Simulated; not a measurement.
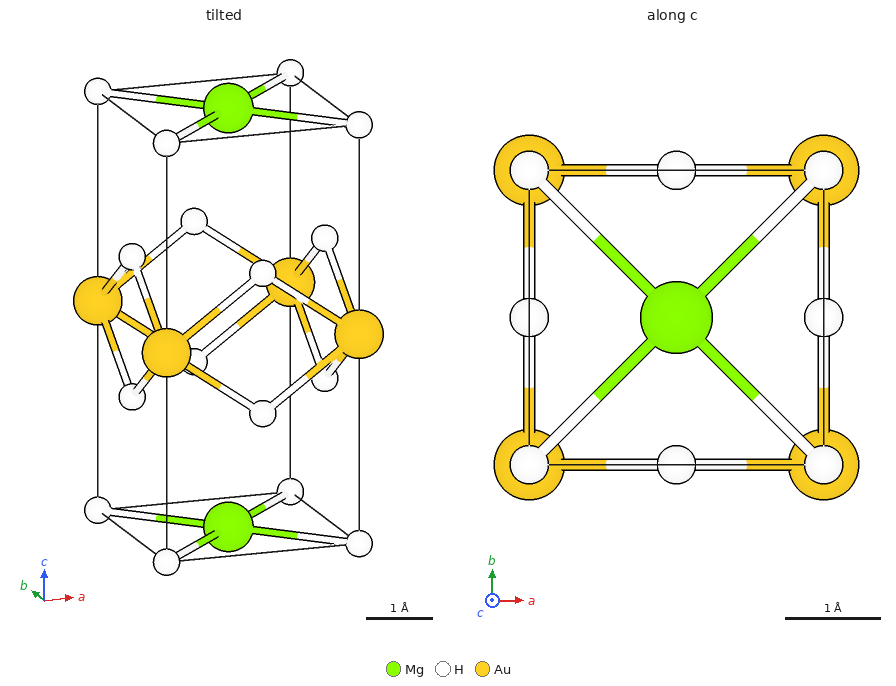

Crystal structure, ball-and-stick style, seen slightly off an axis and along the c axis. Thin lines show the conventional unit cell, with boundary atoms drawn in all their periodic places. Cell: a = 3.10 Å, b = 3.10 Å, c = 6.59 Å, α = 90.00°, β = 90.00°, γ = 90.00°.

The initial geometry was a structure type filled with these elements by a generator (whether the compound takes this form wasn't checked). Earlier steps of the study may have refined or changed the cell and positions. It was run through an electronic-structure code as a DFT input.

### In words:

Its composition is MgH5Au. Its lattice is primitive tetragonal, its space group P4/mmm (No. 123). With Z = 1, the cell contains 1 Mg, 5 H, 1 Au. About every Mg there are four H in a square planar arrangement at about 2.2 Å. Au bonds to eight H in a cubic arrangement at about 1.9 Å. H takes two kinds of site: 4i with two Au in a bent arrangement at about 1.9 Å; 1a with four Mg in a square planar arrangement at about 2.2 Å. The bonds build MgH and H4Au layers parallel to (001).

Electronic-structure method: DFT PBE, scalar-relativistic, plane waves, PAW. Parameters: E_cut = 420 eV, k-point mesh 12×12×6, Gaussian smearing of 0.1 eV, no spin polarisation.

### What is the electronic character?

A metal: bands cross the Fermi level.

### Give the Bader charge of each element.

Mg +1.48 e; H -0.99 to -0.15 e; Au +0.10 e.

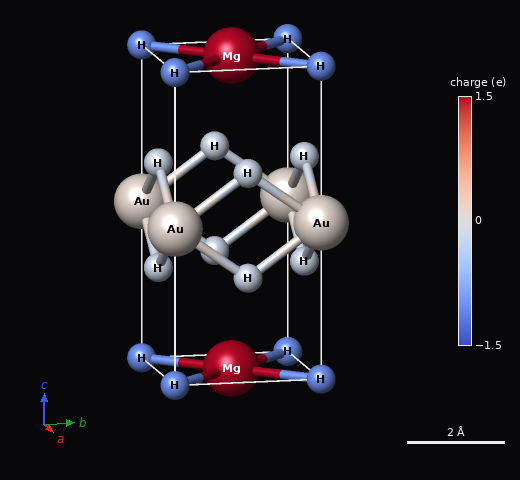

The atoms coloured by those charges. The run's cell of 7 atoms is drawn.

### Has the structure come to rest?

Yes. All forces vanish to within 0.01 eV/Å. The pressure is 0.0 GPa, close to zero.

Time and hardware: the PBE single point behind this (7 atoms in its input) needed 2 min (wall time) on one thread of Arm Neoverse N1, with a peak memory of 0.54 GiB. The command was `dft run input.yaml --threads 1 --pin off --max-ram 2048MiB --backend cpu --events-out ev --progress --plain --runs-dir out`. The host was shared, so the time is rough. The program was a development build.
